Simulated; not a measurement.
# Pt_Si (−1) in a 126-atom cell of Si3N4 (P6_3/m), part 2 of 2

How does the lattice of Si3N4 (P6_3/m) respond to Pt_Si at charge −1, and which states lie at the filling edge? The model is a cell of 126 host atoms with 1 Si taken out and 1 Pt put in.

Plane-wave PAW DFT, PBEsol; relaxation and single points of a defect supercell at fixed charge in a uniform background.

So far: Set-up; Relaxation, PBEsol.

### 2. Relaxation, PBEsol (continued)

Level of this step: plane-wave PAW DFT, PBEsol; relaxation of all atoms of a defect supercell at fixed charge in a uniform background; PAW set soft_1.

Step by step:

```tsv
step	energy less that of the first step (eV)	largest force component (eV/Å)
1	0.0000	12.5873
2	-7.6724	3.9398
3	-10.0211	0.6369
4	-9.9990	0.8668
5	-10.1618	0.3204
6	-10.2544	0.4485
7	-10.3256	0.4269
8	-10.3769	0.6235
9	-10.4488	0.4504
10	-10.5230	0.4967
11	-10.4873	0.8614
12	-10.6179	0.3279
13	-10.6695	0.2178
14	-10.6805	0.0908
15	-10.6754	0.2408
16	-10.6833	0.0202
17	-10.6834	0.0124
```

Relaxation steps 4, 11, 15 were tried and not accepted.

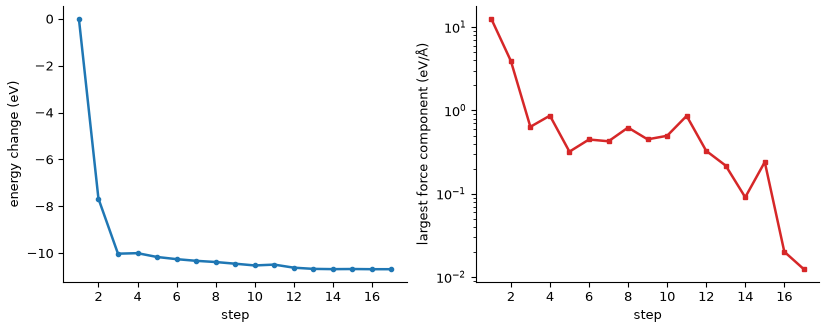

Energy and largest force along the relaxation.

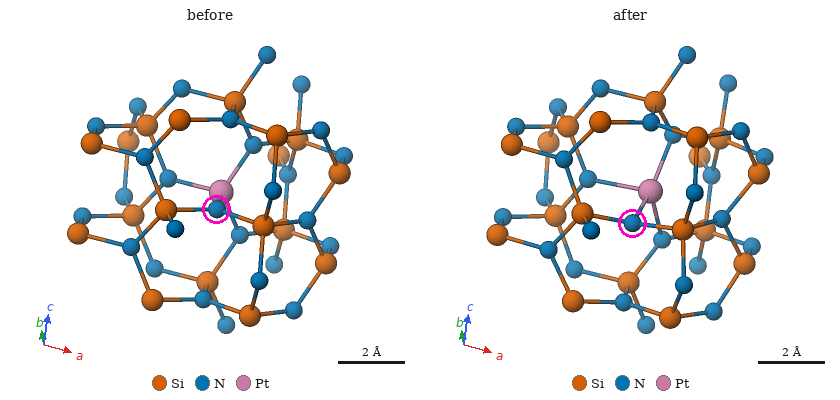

Before and after: the atoms that start within 5 Å of the centre. N62, which moves most, is ringed if it is among them.

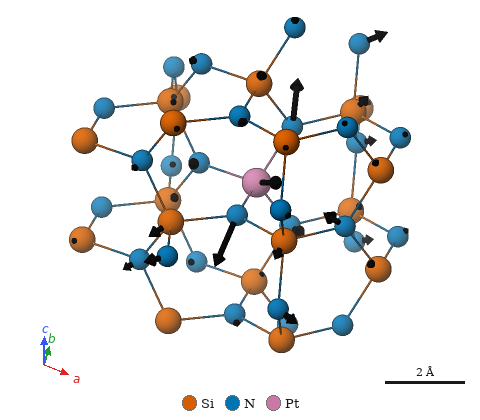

Displacements in the relaxation from the typed sites near the centre, exaggerated, the mean shift taken out; the longest in the cell stands for 0.50 Å.

The atoms that moved most (Å, from the sites as typed, ahead of the random displacement, the mean shift of all atoms taken out):

```tsv
atom	dx	dy	dz	length
N62	0.270	-0.297	-0.298	0.500
N113	-0.404	0.198	0.210	0.496
Pt44	0.365	0.055	0.190	0.416
N83	-0.202	-0.088	0.016	0.221
N119	0.016	0.210	0.066	0.221
N71	-0.051	0.127	-0.141	0.196
N76	0.027	-0.181	0.003	0.183
Si52	0.042	-0.162	-0.054	0.176
```

The largest force component ends at 0.0124 eV/Å, within the tolerance of 0.02 eV/Å. The energy fell by 10.68 eV, counted from the randomly displaced start.

Neighbours of Pt44 at the end:

```tsv
atom	distance (Å)
N62	1.963
N113	2.005
N67	2.056
N71	2.108
N83	2.528
Si56	2.758
Si86	2.762
N104	3.003
```

### 3. Single point

Defect states can disperse in a cell of this size, so the energy is taken again at a 2×2×2 shifted mesh, on the relaxed structure. This run also reports how far each state near the gap is spread, and the spin density at the nuclei.

The sampling is now a 2×2×2 shifted mesh.

Contents of qm1_M1.point/input.yaml:

```yaml
crystal:
  checkpoint: "../qm1_M1.relax.run"
  host: checkpoint
total_charge: -1
basis:
  ecutwfc: 420
  xc_grid: 2
hamiltonian:
  xc: pbesol
  pseudopotentials: { kind: paw, paw: { folder: soft_1 }, xc_functional: pbe }
kpoints:
  mp_grid: { grid: [2, 2, 2], shift: [0.5, 0.5, 0.5] }
magnetization:
  spin_polarized: true
  initial_magnetization: 1
  spin_locking: { lock_magnetization: hard }
scf:
  occupations: { method: fermi_dirac, width: 0.01 }
  max_iter: 80
output:
  forces: true
  eigenvalues: true
  charged_corrections:
    epsilon: [4.29, 4.29, 4.37]
    static_epsilon: [8.29, 8.29, 8.25]
    defect_position: [0.352834, 0.473222, 0.583333]
  eigenstates: { localisation: true }
  populations: true
  efg: {}
checkpoint:
  read: "../qm1_M1.relax.run"
  write: "../qm1_M1.point.run"
  compress: false
  write_wavefunctions: false
  write_every: 100000
```

On the command line:

```sh
$ dft run input.yaml --threads 4 --pin off --max-ram 15073MiB --backend cpu --events-out ev --progress --plain --runs-dir out
```

Numbers of over 12 decimals in the logs are rounded to 6 here.

Log:

```text
[...]
crystal.checkpoint: the structure is that of <dir>, a `relax` run, at its step 17: its result, under pbesol at a charge of -1 e; 126 atoms read, 0 with a starting moment; crystal.structure_sha256 for this input is
Pt: output.efg is read without spin–orbit coupling, which moves field gradients at and beside such atoms by some per cent and up to a factor of two; PAW files take it under magnetization.noncollinear and magnetization.spin_orbit
[...]
Crystal: 126 atoms, lattice volume = 1318.628 Å³
Basis set: ecut = 420 eV, 25805 PW (Γ), exchange–correlation on 180×180×120 points (8 copies of the dense FFT grid, shifted against one another)
Bands: 422, of which v1, the nominal top of the filled ones, is band 296 counted from 1 (295 counted from 0)
Symmetry: 1 space group operations
[...]
k-points: 4 of 8 (time reversal used)
[...]
Stability of the state it starts from, as read at its close in the collinear treatment: not read negative (Ritz values of 1 − χ₀K, real part plus size of imaginary part, from 1.1 to 1.5, by its mixing steps under no symmetry); [...]
Starting moments: Σ|m| = 1 μB on 126 of 126 sites; this step starts from the density that it was given
[...]
iter 1 solved again at ethr=5.19e-8 eV; its pass at ethr=3.10e-3 eV (dr2=3.07e-4 eV) is discarded
[...]
SCF iter   5: F=-72710.241234 eV  HF=-72710.241234 eV  |F-HF|=7.92e-9  |Δ(HF+E_count)|=   2.30e-8  Δρ=4.89e-7 (↑4.43e-7 ↓4.89e-7)  dr2=1.46e-8  dr2_m=1.66e-10  M=1.000 μB ∫|m|=1.062 μB  ethr=9.53e-12  ⟨swp⟩=3.1  Hψ=8007  notcnv=0
SCF 1 converged in 5 iterations: F = -72710.241234 eV  dr2 = 1.46e-8
[...]
SCF converged after 5 iterations
Magnetization: 1.0000 μB (296.0000 up, 295.0000 down)
Absolute magnetization: 1.0629 μB (∫|ρ↑−ρ↓|, with the PAW one-centre terms)
[...]
Per-site moments (μB) at R_I (Å): [(2.5704084430666668e-5, 0.712643), (0.0019684, 0.690206), (0.00010317, 0.711298), [... 123 left out ...]
Free energy (F): -72710.241234 eV
[...]
Internal energy: -72710.241234 eV  (E = F + TS)
E sigma→0 (E₀):  -72710.241234 eV
Fermi energy:    9.872654 (↑ 10.066155, ↓ 9.774577) eV
[...]
--- Forces (eV/Å), atoms counted from 1 ---
  atom   1  Si     0.00297243    -0.00355935     0.00073224
  atom   2  Si    -0.00020414    -0.00843477    -0.00029757
  [... 41 atoms left out ...]
  atom  44  Pt    -0.00246654     0.00675763     0.00008321
  [... 4 atoms left out ...]
  atom  49  Si    -0.00115742     0.00056993    -0.00592515
  [... 12 atoms left out ...]
  atom  62  N      0.00428420     0.00734400     0.00134063
  [... 4 atoms left out ...]
  atom  67  N     -0.00037605     0.00099085     0.00192759
  [... 3 atoms left out ...]
  atom  71  N      0.00020221    -0.00077136     0.00893508
  [... 11 atoms left out ...]
  atom  83  N      0.00127397    -0.01504457    -0.00301286
  [... 2 atoms left out ...]
  atom  86  Si    -0.00321825    -0.00293926     0.00019786
  [... 4 atoms left out ...]
  atom  91  Si     0.00329678     0.00126843     0.00116424
  [... 21 atoms left out ...]
  atom 113  N      0.00078493    -0.00682484    -0.00688577
  [... 13 atoms left out ...]
  max |Σ_I F_I| component: 1.05e-5 eV/Å
--- PAW observables at the nuclei: V_zz in 10²¹ V/m², potentials from the cell's mean, atoms counted from 1 ---
  [... 2 lines on atoms farther from the defect left out ...]
  atom   2  Si V_zz =    -2.525374   η = 0.2137   by run symmetry: allowed
            electrostatic potential = -1360.543236 V   contact ρ = 12820.651536 e/Å³   contact ρ_s (e/Å³): all electrons -0.047313, valence -0.042843
  [... 82 lines on atoms farther from the defect left out ...]
  atom  44  Pt V_zz =   +48.137090   η = 0.7023   by run symmetry: allowed
[...]
atom  49  Si V_zz =    -1.898694   η = 0.6983   by run symmetry: allowed
[...]
atom  62  N  V_zz =    -3.715718   η = 0.5781   by run symmetry: allowed
[...]
atom  67  N  V_zz =    -7.093290   η = 0.7479   by run symmetry: allowed
[...]
atom  71  N  V_zz =    -4.673426   η = 0.6118   by run symmetry: allowed
[...]
atom  83  N  V_zz =    -2.776518   η = 0.4244   by run symmetry: allowed
[...]
atom  86  Si V_zz =    -2.156364   η = 0.7593   by run symmetry: allowed
[...]
atom  91  Si V_zz =    -1.947184   η = 0.6235   by run symmetry: allowed
[...]
atom 113  N  V_zz =    -3.203210   η = 0.5528   by run symmetry: allowed
[...]
F Makov-Payne    = n/a  (the rows are of the electrons' constant alone; dft place-levels tells what screens the charge)
[...]
--- Band table (eV; the first three rows and the last of 8) ---
[...]
[... further k-points left out ...]
--- Löwdin populations: 126 sites ---
  site symbol       q [e]    m [muB]
     0     Si      2.6513     0.0000
     1     Si      2.6742     0.0044
  [... 41 atoms left out ...]
    43     Pt     16.9605     0.4393
  [... 4 atoms left out ...]
    48     Si      2.6672     0.0006
  [... 12 atoms left out ...]
    61      N      5.8960     0.0541
  [... 4 atoms left out ...]
    66      N      5.8345     0.0530
  [... 3 atoms left out ...]
    70      N      5.9002     0.2491
  [... 11 atoms left out ...]
    82      N      5.8526     0.0194
  [... 2 atoms left out ...]
    85     Si      2.7182     0.0136
  [... 4 atoms left out ...]
    90     Si      2.6657     0.0041
  [... 21 atoms left out ...]
   112      N      5.8971     0.0133
  [... 13 atoms left out ...]
  spilling = 0.013944 (of n_electrons = 591.000000)
```

Elapsed: 8.9 min, on 4 threads of Arm Neoverse V1, shared host; peak memory 10 GiB; 33 min of CPU time.

Under PBEsol at a 2×2×2 shifted mesh the largest force component on this structure is 0.02 eV/Å.

States next to the filling edge at the first k-point, on the run's own zero (eigenstates.tsv). The participation number counts the atoms that a state is spread over, of 126; bands count from 0.

```tsv
spin	band	energy (eV)	occupation	participation	largest share on	share
down	289	7.902	1.00	48.3	N105	0.05
down	290	7.997	1.00	41.9	N106	0.07
down	291	8.048	1.00	27.2	N71	0.11
down	292	8.272	1.00	7.3	Pt44	0.29
down	293	8.511	1.00	6.9	Pt44	0.29
down	294	9.399	1.00	5.1	Pt44	0.38
down	295	10.152	0.00	4.2	Pt44	0.44
down	296	10.709	0.00	5.0	Pt44	0.41
down	297	12.759	0.00	89.9	Si59	0.03
down	298	12.842	0.00	93.4	Si98	0.02
down	299	12.922	0.00	85.2	Si97	0.03
up	290	7.979	1.00	42.1	N71	0.07
up	291	8.012	1.00	42.7	N71	0.06
up	292	8.180	1.00	8.9	Pt44	0.24
up	293	8.410	1.00	7.6	Pt44	0.27
up	294	9.290	1.00	5.3	Pt44	0.37
up	295	9.596	1.00	4.8	Pt44	0.40
up	296	10.539	0.00	5.0	Pt44	0.41
up	297	12.757	0.00	89.7	Si59	0.03
up	298	12.838	0.00	93.5	Si14	0.02
up	299	12.917	0.00	85.5	Si97	0.03
up	300	13.030	0.00	61.4	Si56	0.04
```

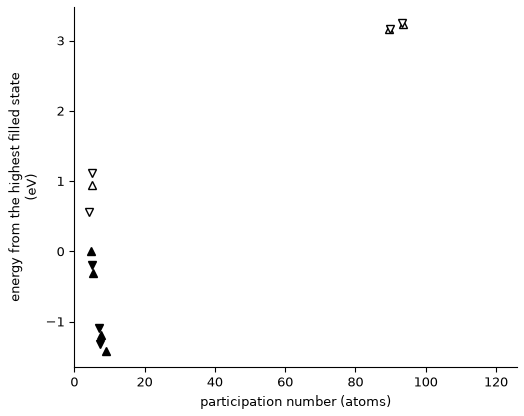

States next to the filling edge at the first k-point: energy against spread. Filled marks are occupied, open marks empty; triangles up and down are the spins.

Under PBEsol at the first k-point of a 2×2×2 shifted mesh, the highest filled state is spin up, spread over 5 of 126 atoms, and the lowest empty one, 0.56 eV above it, is spin down, spread over 4 of 126 atoms.

Löwdin populations of the atoms near the centre, and their excess over far atoms of the same element, which can also hold differences between inequivalent host sites (the log counts sites from 0):

```tsv
atom	distance from the centre (Å)	electrons	excess
Pt44	0.41	16.961	-
N67	1.73	5.835	-0.074
N71	1.93	5.900	-0.008
N113	2.07	5.897	-0.011
N62	2.15	5.896	-0.012
N83	2.87	5.853	-0.055
Si2	2.90	2.674	0.025
Si86	2.92	2.718	0.069
```

The largest moments in the atoms' spheres: Pt44 0.33, N71 0.14, N62 0.04, N67 0.03, N104 0.03, N83 0.02 μB.

Isotropic hyperfine couplings from the contact spin densities (Fermi contact term with core polarisation, no dipolar part), the largest:

```tsv
atom	isotope	distance from the centre (Å)	contact spin density (e/Å³)	A (MHz)
Pt44	195Pt	0.41	-2.50	-361.7
N71	14N	1.93	0.823	39.4
N67	14N	1.73	0.231	11.0
N104	14N	3.28	0.159	7.6
Si47	29Si	3.11	-0.0557	7.3
Si52	29Si	3.17	0.0528	-7.0
Si2	29Si	2.90	-0.0473	6.2
N83	14N	2.87	0.121	5.8
N29	14N	4.46	0.114	5.4
Si91	29Si	3.05	0.0384	-5.1
```

From the caveats of place-levels on the PBEsol run of this state at a 2×2×2 shifted mesh, each cut to its opening words:

- charge −1 (1 μB): it parts from the run at its places by a charge that spreads by about 1.5 Å along one vector (1.5 Å or more is wide), by the spins about the atoms, where the [...]
- charge −1 (1 μB): flagged: stability check not made

### 4. What came out

```json
{
  "charge": "−1",
  "total moment": "1.00 μB, locked in the input",
  "energy gained in the first finished relaxation of this state as set up": "10.68 eV, from the randomly displaced start",
  "largest displacement from the ideal sites": "0.50 Å",
  "neighbours of Pt44": "N 1.96, N 2.00, N 2.06, N 2.11, N 2.53, Si 2.76, Si 2.76 Å",
  "correction by place-levels, image charge and alignment (PBEsol)": "0.02 eV",
  "move of Pt44 off its site": "0.42 Å",
  "highest filled state at the first k-point": "spin up, spread over 5 of 126 atoms",
  "lowest empty state at the first k-point": "0.56 eV above it, spin down, spread over 4 of 126 atoms",
  "largest moment in an atom's sphere": "0.33 μB on Pt44",
  "largest contact hyperfine coupling": "-362 MHz (195Pt, Pt44)"
}
```

In words: At charge −1 the cell relaxes by 10.68 eV from its start (a figure that depends in part on that start) in its first finished relaxation; after the last one (PBEsol) atoms stand up to 0.50 Å from the ideal sites; at the first k-point the highest filled state is spread over 5 of 126 atoms and the lowest empty one lies 0.56 eV above it. place-levels (PBEsol) holds charge −1 at 1 μB, and puts (0/−1) at 1.51 eV and (−1/−2) at 2.33 eV above the valence top, with a gap of 4.19 eV. The energy fell by 10.683 eV from the randomly displaced start; against the sites as typed, N62 ends farthest off, by 0.50 Å, once the mean shift is taken out. Against a neutral run at the same places, place-levels reads the difference in charge as wide (1.53 Å where it is widest against the cell, wide from 1.51 Å); the carrier so read can be that of either run. Limits: the images are only 8.7 Å apart; PBEsol makes the gap too small and tends to spread out bound carriers; spin–orbit coupling, which can matter with heavy atoms, is left out.

[Logs are printed without paths, hosts, clocks, repeated set-up lines and the standing remarks that a program may print on its own settings, such as how far it seeks lower states.]

[Hosts, paths, dates, database ids (printed as entryN), source tags and the programs' standing remarks are cut or masked in the printed files.]

[A defect's name tells the site on which it was built; relaxed atoms can leave that site.]

[For some hosts the program warned that the k-mesh of the response run may be too coarse for force constants and the static dielectric constant; such warnings are not shown here.]
